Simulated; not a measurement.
# AlP: vibrational heat capacity

AlP (space group F4̄3m, No. 216), a = 5.505 Å. The phonons behind the curve were computed with PBE by density-functional perturbation theory on 4 × 4 × 4 wavevectors (a plane-wave cutoff of 420 eV and 8 × 8 × 8 k-points).

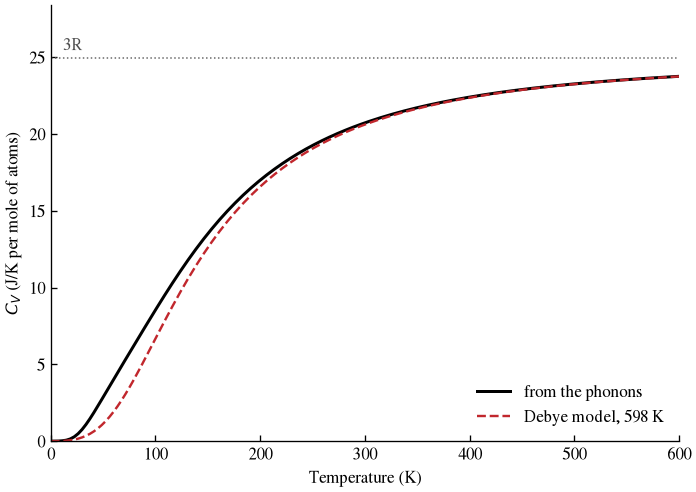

At 300 K the heat capacity is 20.7 J/K per mole of atoms, 83 % of the classical 3R = 24.9. It passes half of the classical value at 138 K. The highest phonon frequency is 483 cm⁻¹, which corresponds to 695 K: far below that temperature the stiffest modes are hardly excited. The dashed line is a Debye model with 598 K, taken from the second moment of the spectrum. It departs most near 71 K, where it is 2.2 J/K lower than the sum over the computed modes. The calculation is harmonic and at constant volume, so a measured heat capacity at constant pressure lies somewhat higher at high temperature.

The run (DFPT phonons, PBE, AlP, 2 atoms, k-mesh 8×8×8, cutoff 420 eV, q-mesh 4×4×4) took 34 s on 4 threads of Arm Neoverse V2, shared host.
